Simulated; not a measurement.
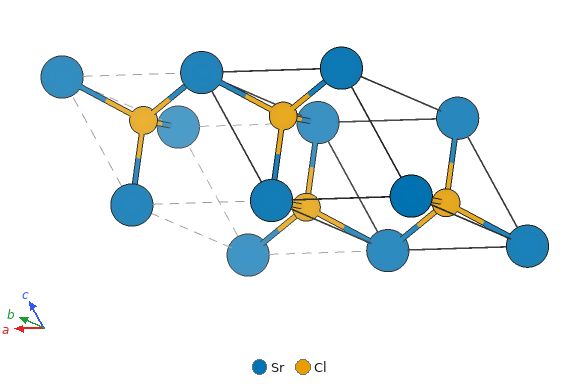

The image is a ball-and-stick drawing of a crystal, viewed from a general direction. One simulation cell is drawn solid; the view covers 2×1×1 cells.

Input deck:
```yaml
crystal:
  lattice:
    - [0.0, 3.589333045, 3.589333045]
    - [3.589333045, 0.0, 3.589333045]
    - [3.589333045, 3.589333045, 0.0]
  atoms:
    - { symbol: Sr, position: [0.0, 0.0, 0.0] }
    - { symbol: Cl, position: [0.25, 0.25, 0.25] }
    - { symbol: Cl, position: [0.75, 0.75, 0.75] }
basis:
  ecutwfc: 420
kpoints:
  mp_grid: { grid: [6, 6, 6] }
hamiltonian:
  xc: pbesol
scf:
  occupations: { method: gaussian, width: 0.02 }
output:
  forces: true
  stress: true
  eigenvalues: true
```
Run as:
```sh
dft run input.yaml --threads 1 --pin off --max-ram 1331MiB --backend cpu --events-out ev --progress --plain --runs-dir out
```

Run with DFT PBEsol, scalar-relativistic, plane waves, PAW and these settings: E_cut = 420 eV, a 6×6×6 sampling of the Brillouin zone, Gaussian smearing of 0.02 eV, no spin polarisation.

Predict the gap.

An insulator at this level, with a gap of 4.84 eV on the k-mesh (the true edges may lie between mesh points, so the gap can be somewhat smaller).

Would the cell expand or shrink if it could?

The computed pressure is -3.4 GPa (stretched: it would shrink).

The structure comes from a structure as deposited in the Crystallography Open Database. The cell was then strained or its atoms displaced on purpose. It was the input of a calculation with the program.

Timing: the PBEsol single point behind this (3 atoms in its input) took 3.2 s (wall time) on one thread (processor not recorded). The program was a development build.
